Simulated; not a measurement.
# BH₂+ (singlet): wB97M-V, B2PLYP, RKS PBE0 over a scan of the distance B1–H2, aug-cc-pVTZ

Aim: run BH₂+ (singlet) with these functionals over a scan of the distance B1–H2, and hold them against the top wave-function level at the same points.

The runs use an electronic-structure code, Gaussian basis; aug-cc-pVTZ, all electrons in the functionals, frozen cores in the correlation of double hybrids and RPA.

The runs, in order: wB97M-V, B2PLYP, RKS PBE0, at 0.961 Å; 1.070 Å; 1.179 Å; 1.273 Å; 1.449 Å; 1.609 Å; 1.850 Å; 2.208 Å; 2.629 Å; 3.261 Å; 4.099 Å (not every functional at every point).

18 further runs of the same task are left out: 11 that didn't finish, 7 set aside as unsound or not needed.

## Step 1: What is computed

The geometry derives from a PBE0/def2-TZVP stationary point (not a proven minimum). One bond is set to the value named and the two fragments are kept rigid.

3 atoms, charge 1, spin multiplicity 1.

Atoms are counted from 1 here; the program's logs count them from 0.

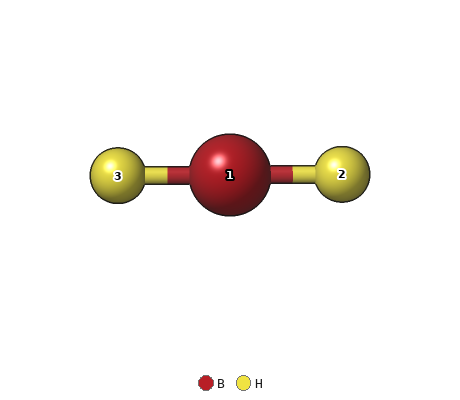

The structure; boron red, hydrogen yellow; atoms are numbered from 1 in the order of the file.

Geometry (Å):

```
B     0.0000    0.0000    0.0000
H     0.0000    0.0000   -1.1792
H     0.0000    0.0000    1.1792
```

No dispersion term is added; wB97M-V holds VV10 nonlocal correlation.

The geometry shown and the zero of energy belong to the point 1.179 Å. The yardstick, FCI, and other wave-function levels (R restricted, U unrestricted, valence and pair active spaces) come from earlier runs.

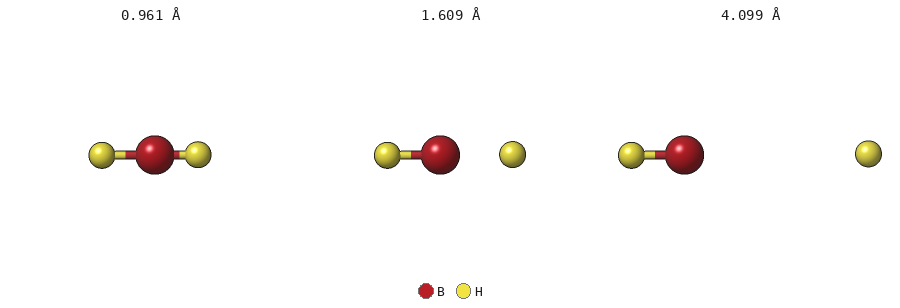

Three points of the scan; sticks are drawn by distance.

## Step 2: wB97M-V, 0.961 Å

Input file in.yaml:

```yaml
crystal:
  periodic: [false, false, false]
  atoms:
    - {symbol: B, position_ang: [0.000000, 0.000000, -0.072727]}
    - {symbol: H, position_ang: [0.000000, 0.000000, -1.033727]}
    - {symbol: H, position_ang: [0.000000, 0.000000, 1.106454]}
basis:
  gaussian: {orbitals: aug-cc-pVTZ}
total_charge: 1
hamiltonian: {xc: {name: wB97M-V}}
output: {orbitals: {seedname: orbitals}}
```

Started as:

```bash
> dft run in.yaml --threads 1 --pin off --events-out ev --progress --plain --max-ram 2393MiB
```

Standard output, cut to the lines that bear on the results:

```text
Functional definition: wB97M-V
  name "wB97M-V"
  cite "Mardirossian & Head-Gordon, J. Chem. Phys. 144, 214110 (2016) doi:10.1063/1.4952647"
  cite "Becke, J. Chem. Phys. 107, 8554 (1997) doi:10.1063/1.475007"
  cite "Vydrov & Van Voorhis, J. Chem. Phys. 133, 244103 (2010) doi:10.1063/1.3521275"
  # Of w^i u^j: cxij and so on, Table III.
[...]
  gx(w, u) = 1 - cx + cx01*u + cx10*w
  gss(w, u) = css00 + css04*u^4 + css10*w + css20*w^2 + css43*w^4*u^3
  gos(w, u) = cos00 + cos10*w + (cos20 + cos21*u)*w^2 + (cos60 + cos61*u)*w^6
[...]
      + integral(e_c_pw_mod_opposite_spin*gos(b97_w_opposite, b97_u_opposite)) + vv10(b, c)
363 factors; their error is unknown
179 factors; integrals over basis functions are off by at most 2.5e-5 eV
[...]
mean field -696.14012982 eV, -25.5826779103 hartree, gradient 3.5e-5 eV, S^2 0.000000; 0 other end points of the search recorded, 0 dependent functions left out
reference -696.14015395 eV, -25.5826787968 hartree; 3, 3 occupied and 89, 89 virtual orbitals, 363 factors
Total energy: -696.14015395 eV, -25.5826787968 hartree
```

Wall time 1.7 s (1 thread of Arm Neoverse V2, shared host).

## Step 3: wB97M-V, 1.070 Å

Input file in.yaml:

```yaml
crystal:
  periodic: [false, false, false]
  atoms:
    - {symbol: B, position_ang: [0.000000, 0.000000, -0.036394]}
    - {symbol: H, position_ang: [0.000000, 0.000000, -1.106394]}
    - {symbol: H, position_ang: [0.000000, 0.000000, 1.142787]}
basis:
  gaussian: {orbitals: aug-cc-pVTZ}
total_charge: 1
hamiltonian: {xc: {name: wB97M-V}}
output: {forces: true, orbitals: {seedname: orbitals}}
```

Same command.

Standard output, cut to the lines that bear on the results:

```text
Functional definition: wB97M-V
  name "wB97M-V"
  cite "Mardirossian & Head-Gordon, J. Chem. Phys. 144, 214110 (2016) doi:10.1063/1.4952647"
  cite "Becke, J. Chem. Phys. 107, 8554 (1997) doi:10.1063/1.475007"
  cite "Vydrov & Van Voorhis, J. Chem. Phys. 133, 244103 (2010) doi:10.1063/1.3521275"
  # Of w^i u^j: cxij and so on, Table III.
[...]
  gx(w, u) = 1 - cx + cx01*u + cx10*w
[...]
reference -696.83807441 eV, -25.6083269009 hartree; 3, 3 occupied and 89, 89 virtual orbitals, 363 factors
Total energy: -696.83807441 eV, -25.6083269009 hartree
Atom 0 at     0.000000     0.000000    -0.036394 Å, force    -0.000000     0.000000     3.822615 eV/Å
Atom 1 at     0.000000     0.000000    -1.106394 Å, force    -0.000000    -0.000000    -3.481577 eV/Å
Atom 2 at     0.000000     0.000000     1.142787 Å, force     0.000000    -0.000000    -0.341038 eV/Å
Dipole moment:    -0.000000     0.000000     0.005380 e Å
```

Run time: 2 s. Hardware: 1 thread of Arm Neoverse V2, shared host.

## Step 4: wB97M-V, 1.179 Å

Input file in.yaml:

```yaml
crystal:
  periodic: [false, false, false]
  atoms:
    - {symbol: B, position_ang: [0.000000, 0.000000, 0.000000]}
    - {symbol: H, position_ang: [0.000000, 0.000000, -1.179181]}
    - {symbol: H, position_ang: [0.000000, 0.000000, 1.179181]}
basis:
  gaussian: {orbitals: aug-cc-pVTZ}
total_charge: 1
hamiltonian: {xc: {name: wB97M-V}}
output: {forces: true, orbitals: {seedname: orbitals}}
```

The command is unchanged.

Standard output, cut to the lines that bear on the results:

```text
Functional definition: wB97M-V
  name "wB97M-V"
  cite "Mardirossian & Head-Gordon, J. Chem. Phys. 144, 214110 (2016) doi:10.1063/1.4952647"
  cite "Becke, J. Chem. Phys. 107, 8554 (1997) doi:10.1063/1.475007"
  cite "Vydrov & Van Voorhis, J. Chem. Phys. 133, 244103 (2010) doi:10.1063/1.3521275"
  # Of w^i u^j: cxij and so on, Table III.
[...]
  gx(w, u) = 1 - cx + cx01*u + cx10*w
[...]
reference -696.99400154 eV, -25.6140571170 hartree; 3, 3 occupied and 89, 89 virtual orbitals, 363 factors
Total energy: -696.99400154 eV, -25.6140571170 hartree
Atom 0 at     0.000000     0.000000     0.000000 Å, force    -0.000000    -0.000000    -0.000000 eV/Å
Atom 1 at     0.000000     0.000000    -1.179181 Å, force    -0.000000    -0.000000     0.288832 eV/Å
Atom 2 at     0.000000     0.000000     1.179181 Å, force    -0.000000     0.000000    -0.288832 eV/Å
Dipole moment:     0.000000    -0.000000     0.000000 e Å
```

Wall time 2.1 s (1 thread of Arm Neoverse V2, shared host).

## Step 5: wB97M-V, 1.273 Å

Input file in.yaml:

```yaml
crystal:
  periodic: [false, false, false]
  atoms:
    - {symbol: B, position_ang: [0.000000, 0.000000, 0.031273]}
    - {symbol: H, position_ang: [0.000000, 0.000000, -1.241727]}
    - {symbol: H, position_ang: [0.000000, 0.000000, 1.210454]}
basis:
  gaussian: {orbitals: aug-cc-pVTZ}
total_charge: 1
hamiltonian: {xc: {name: wB97M-V}}
output: {forces: true, orbitals: {seedname: orbitals}}
```

Launched as before.

Standard output, cut to the lines that bear on the results:

```text
Functional definition: wB97M-V
  name "wB97M-V"
  cite "Mardirossian & Head-Gordon, J. Chem. Phys. 144, 214110 (2016) doi:10.1063/1.4952647"
  cite "Becke, J. Chem. Phys. 107, 8554 (1997) doi:10.1063/1.475007"
  cite "Vydrov & Van Voorhis, J. Chem. Phys. 133, 244103 (2010) doi:10.1063/1.3521275"
  # Of w^i u^j: cxij and so on, Table III.
[...]
  gx(w, u) = 1 - cx + cx01*u + cx10*w
[...]
reference -696.86873275 eV, -25.6094535738 hartree; 3, 3 occupied and 89, 89 virtual orbitals, 363 factors
Total energy: -696.86873275 eV, -25.6094535738 hartree
Atom 0 at     0.000000     0.000000     0.031273 Å, force    -0.000000     0.000000    -1.979511 eV/Å
Atom 1 at     0.000000     0.000000    -1.241727 Å, force    -0.000000    -0.000000     2.224454 eV/Å
Atom 2 at     0.000000     0.000000     1.210454 Å, force     0.000000     0.000000    -0.244943 eV/Å
Dipole moment:     0.000000    -0.000000    -0.007881 e Å
```

Run time: 2 s. Hardware: 1 thread of Arm Neoverse V2, shared host.

From 1.179 Å: +2.9 kcal/mol.

## Step 6: wB97M-V, 1.449 Å

Input file in.yaml:

```yaml
crystal:
  periodic: [false, false, false]
  atoms:
    - {symbol: B, position_ang: [0.000000, 0.000000, 0.089940]}
    - {symbol: H, position_ang: [0.000000, 0.000000, -1.359060]}
    - {symbol: H, position_ang: [0.000000, 0.000000, 1.269121]}
basis:
  gaussian: {orbitals: aug-cc-pVTZ}
total_charge: 1
hamiltonian: {xc: {name: wB97M-V}}
output: {forces: true, orbitals: {seedname: orbitals}}
```

Launched as before.

Standard output, cut to the lines that bear on the results:

```text
Functional definition: wB97M-V
  name "wB97M-V"
  cite "Mardirossian & Head-Gordon, J. Chem. Phys. 144, 214110 (2016) doi:10.1063/1.4952647"
  cite "Becke, J. Chem. Phys. 107, 8554 (1997) doi:10.1063/1.475007"
  cite "Vydrov & Van Voorhis, J. Chem. Phys. 133, 244103 (2010) doi:10.1063/1.3521275"
  # Of w^i u^j: cxij and so on, Table III.
[...]
  gx(w, u) = 1 - cx + cx01*u + cx10*w
[...]
reference -696.29616693 eV, -25.5884121683 hartree; 3, 3 occupied and 89, 89 virtual orbitals, 363 factors
Total energy: -696.29616693 eV, -25.5884121683 hartree
Atom 0 at     0.000000     0.000000     0.089940 Å, force     0.000000    -0.000000    -3.810261 eV/Å
Atom 1 at     0.000000     0.000000    -1.359060 Å, force    -0.000000     0.000000     3.973247 eV/Å
Atom 2 at     0.000000     0.000000     1.269121 Å, force     0.000000     0.000000    -0.162986 eV/Å
Dipole moment:     0.000000    -0.000000    -0.032435 e Å
```

It took 2 s on 1 thread of Arm Neoverse V2, shared host.

From 1.179 Å: +16.1 kcal/mol.

## Step 7: wB97M-V, 1.609 Å

Input file in.yaml:

```yaml
crystal:
  periodic: [false, false, false]
  atoms:
    - {symbol: B, position_ang: [0.000000, 0.000000, 0.143273]}
    - {symbol: H, position_ang: [0.000000, 0.000000, -1.465727]}
    - {symbol: H, position_ang: [0.000000, 0.000000, 1.322454]}
basis:
  gaussian: {orbitals: aug-cc-pVTZ}
total_charge: 1
hamiltonian: {xc: {name: wB97M-V}}
output: {forces: true, orbitals: {seedname: orbitals}}
```

Same command.

Standard output, cut to the lines that bear on the results:

```text
Functional definition: wB97M-V
  name "wB97M-V"
  cite "Mardirossian & Head-Gordon, J. Chem. Phys. 144, 214110 (2016) doi:10.1063/1.4952647"
  cite "Becke, J. Chem. Phys. 107, 8554 (1997) doi:10.1063/1.475007"
  cite "Vydrov & Van Voorhis, J. Chem. Phys. 133, 244103 (2010) doi:10.1063/1.3521275"
  # Of w^i u^j: cxij and so on, Table III.
[...]
  gx(w, u) = 1 - cx + cx01*u + cx10*w
[...]
reference -695.61490623 eV, -25.5633762991 hartree; 3, 3 occupied and 89, 89 virtual orbitals, 363 factors
Total energy: -695.61490623 eV, -25.5633762991 hartree
Atom 0 at     0.000000     0.000000     0.143273 Å, force    -0.000000    -0.000000    -4.336394 eV/Å
Atom 1 at     0.000000     0.000000    -1.465727 Å, force     0.000000    -0.000000     4.426055 eV/Å
Atom 2 at     0.000000     0.000000     1.322454 Å, force    -0.000000    -0.000000    -0.089660 eV/Å
Dipole moment:    -0.000000     0.000000    -0.065928 e Å
```

Wall time 2.1 s (1 thread of Arm Neoverse V2, shared host).

From 1.179 Å: +31.8 kcal/mol.

## Step 8: wB97M-V, 1.850 Å

Input file in.yaml:

```yaml
crystal:
  periodic: [false, false, false]
  atoms:
    - {symbol: B, position_ang: [0.000000, 0.000000, 0.223606]}
    - {symbol: H, position_ang: [0.000000, 0.000000, -1.626394]}
    - {symbol: H, position_ang: [0.000000, 0.000000, 1.402787]}
basis:
  gaussian: {orbitals: aug-cc-pVTZ}
total_charge: 1
magnetization: {spin_polarized: true, initial_magnetization: 0}
hamiltonian: {xc: {name: wB97M-V}}
output: {orbitals: {seedname: orbitals}}
```

The command is unchanged.

Standard output, cut to the lines that bear on the results:

```text
Functional definition: wB97M-V
  name "wB97M-V"
  cite "Mardirossian & Head-Gordon, J. Chem. Phys. 144, 214110 (2016) doi:10.1063/1.4952647"
  cite "Becke, J. Chem. Phys. 107, 8554 (1997) doi:10.1063/1.475007"
  cite "Vydrov & Van Voorhis, J. Chem. Phys. 133, 244103 (2010) doi:10.1063/1.3521275"
  # Of w^i u^j: cxij and so on, Table III.
[...]
  gx(w, u) = 1 - cx + cx01*u + cx10*w
[...]
      + integral(e_c_pw_mod_opposite_spin*gos(b97_w_opposite, b97_u_opposite)) + vv10(b, c)
363 factors; their error is unknown
179 factors; integrals over basis functions are off by at most 5.1e-5 eV
[...]
mean field -694.55509061 eV, -25.5244287934 hartree, gradient 4.4e-5 eV, S^2 0.000000; 0 other end points of the search recorded, 0 dependent functions left out
reference -694.55512102 eV, -25.5244299111 hartree; 3, 3 occupied and 89, 89 virtual orbitals, 363 factors
Total energy: -694.55512102 eV, -25.5244299111 hartree
```

It took 2.9 s on 1 thread of Arm Neoverse V2, shared host.

From the report: ⟨S²⟩ of the determinant 0.000 (pure singlet: 0.00).

From 1.179 Å: +56.2 kcal/mol.

## Step 9: wB97M-V, 2.208 Å

Input file in.yaml:

```yaml
crystal:
  periodic: [false, false, false]
  atoms:
    - {symbol: B, position_ang: [0.000000, 0.000000, 0.342940]}
    - {symbol: H, position_ang: [0.000000, 0.000000, -1.865060]}
    - {symbol: H, position_ang: [0.000000, 0.000000, 1.522121]}
basis:
  gaussian: {orbitals: aug-cc-pVTZ}
total_charge: 1
magnetization: {spin_polarized: true, initial_magnetization: 0}
hamiltonian: {xc: {name: wB97M-V}}
output: {orbitals: {seedname: orbitals}}
```

Launched as before.

Standard output, cut to the lines that bear on the results:

```text
Functional definition: wB97M-V
  name "wB97M-V"
  cite "Mardirossian & Head-Gordon, J. Chem. Phys. 144, 214110 (2016) doi:10.1063/1.4952647"
  cite "Becke, J. Chem. Phys. 107, 8554 (1997) doi:10.1063/1.475007"
  cite "Vydrov & Van Voorhis, J. Chem. Phys. 133, 244103 (2010) doi:10.1063/1.3521275"
  # Of w^i u^j: cxij and so on, Table III.
[...]
  gx(w, u) = 1 - cx + cx01*u + cx10*w
[...]
      + integral(e_c_pw_mod_opposite_spin*gos(b97_w_opposite, b97_u_opposite)) + vv10(b, c)
363 factors; their error is unknown
179 factors; integrals over basis functions are off by at most 6.1e-5 eV
[...]
mean field -693.18490957 eV, -25.4740755690 hartree, gradient 1.9e-5 eV, S^2 0.103333; 3 other end points of the search recorded, 0 dependent functions left out
reference -693.18494311 eV, -25.4740768015 hartree; 3, 3 occupied and 89, 89 virtual orbitals, 363 factors
Total energy: -693.18494311 eV, -25.4740768015 hartree
```

Run time: 8 s. Hardware: 1 thread of Arm Neoverse V2, shared host.

From the report: ⟨S²⟩ of the determinant 0.103 (pure singlet: 0.00).

From 1.179 Å: +87.8 kcal/mol.

## Step 10: wB97M-V, 2.629 Å

Input file in.yaml:

```yaml
crystal:
  periodic: [false, false, false]
  atoms:
    - {symbol: B, position_ang: [0.000000, 0.000000, 0.483273]}
    - {symbol: H, position_ang: [0.000000, 0.000000, -2.145727]}
    - {symbol: H, position_ang: [0.000000, 0.000000, 1.662454]}
basis:
  gaussian: {orbitals: aug-cc-pVTZ}
total_charge: 1
magnetization: {spin_polarized: true, initial_magnetization: 0}
hamiltonian: {xc: {name: wB97M-V}}
output: {forces: true, orbitals: {seedname: orbitals}}
```

The command is unchanged.

Standard output:

```text
Functional definition: wB97M-V
  name "wB97M-V"
  cite "Mardirossian & Head-Gordon, J. Chem. Phys. 144, 214110 (2016) doi:10.1063/1.4952647"
  cite "Becke, J. Chem. Phys. 107, 8554 (1997) doi:10.1063/1.475007"
  cite "Vydrov & Van Voorhis, J. Chem. Phys. 133, 244103 (2010) doi:10.1063/1.3521275"
  # Of w^i u^j: cxij and so on, Table III.
  parameter omega = 0.3/bohr
  parameter cx = 0.15
  parameter cx01 = 1.007
  parameter cx10 = 0.259
  parameter css00 = 0.443
  parameter css04 = -1.437
  parameter css10 = -4.535
  parameter css20 = -3.390
  parameter css43 = 4.278
  parameter cos00 = 1.000
  parameter cos10 = 1.358
  parameter cos20 = 2.924
  parameter cos21 = -8.812
  parameter cos60 = -1.390
  parameter cos61 = 9.142
  parameter b = 6.0
  parameter c = 0.01
  gx(w, u) = 1 - cx + cx01*u + cx10*w
  gss(w, u) = css00 + css04*u^4 + css10*w + css20*w^2 + css43*w^4*u^3
  gos(w, u) = cos00 + cos10*w + (cos20 + cos21*u)*w^2 + (cos60 + cos61*u)*w^6
  exchange = spin_sum(e_x_unif_sr(omega)*gx(b97_w, b97_u_x)) + cx*exact_x_sr(omega) + exact_x_lr(omega)
  correlation = spin_sum(e_c_pw_mod_same_spin*gss(b97_w, b97_u_same))
      + integral(e_c_pw_mod_opposite_spin*gos(b97_w_opposite, b97_u_opposite)) + vv10(b, c)
363 factors; their error is unknown
179 factors; integrals over basis functions are off by at most 7.3e-5 eV
mean field evaluation 1: about -690.1843 eV, gradient 1.1e1 eV
mean field evaluation 2: about -690.9057 eV, gradient 9.6e0 eV
mean field evaluation 4: about -691.9788 eV, gradient 3.2e-1 eV
mean field evaluation 8: about -691.9689 eV, gradient 2.5e-2 eV
mean field evaluation 16: about -692.1367 eV, gradient 3.3e0 eV
mean field evaluation 32: about -692.3379 eV, gradient 2.3e-1 eV
mean field -692.33824705 eV, -25.4429612955 hartree, gradient 2.1e-5 eV, S^2 0.572663; 3 other end points of the search recorded, 0 dependent functions left out
the calculation of the forces begins
reference -692.33828398 eV, -25.4429626526 hartree; 3, 3 occupied and 89, 89 virtual orbitals, 363 factors
Total energy: -692.33828398 eV, -25.4429626526 hartree
Atom 0 at     0.000000     0.000000     0.483273 Å, force    -0.000000     0.000000    -1.575989 eV/Å
Atom 1 at     0.000000     0.000000    -2.145727 Å, force    -0.000000    -0.000000     1.221095 eV/Å
Atom 2 at     0.000000     0.000000     1.662454 Å, force     0.000000     0.000000     0.354894 eV/Å
Dipole moment:     0.000000    -0.000000    -0.189384 e Å
```

Run time: 12 s. Hardware: 1 thread of Arm Neoverse V2, shared host.

From the report: ⟨S²⟩ of the determinant 0.573 (pure singlet: 0.00). The determinant is far from a pure spin state, so its energy mixes those of several spin states (harmless only where they are near-degenerate, as at dissociation).

From 1.179 Å: +107.4 kcal/mol.

[end of part 1 of 3]
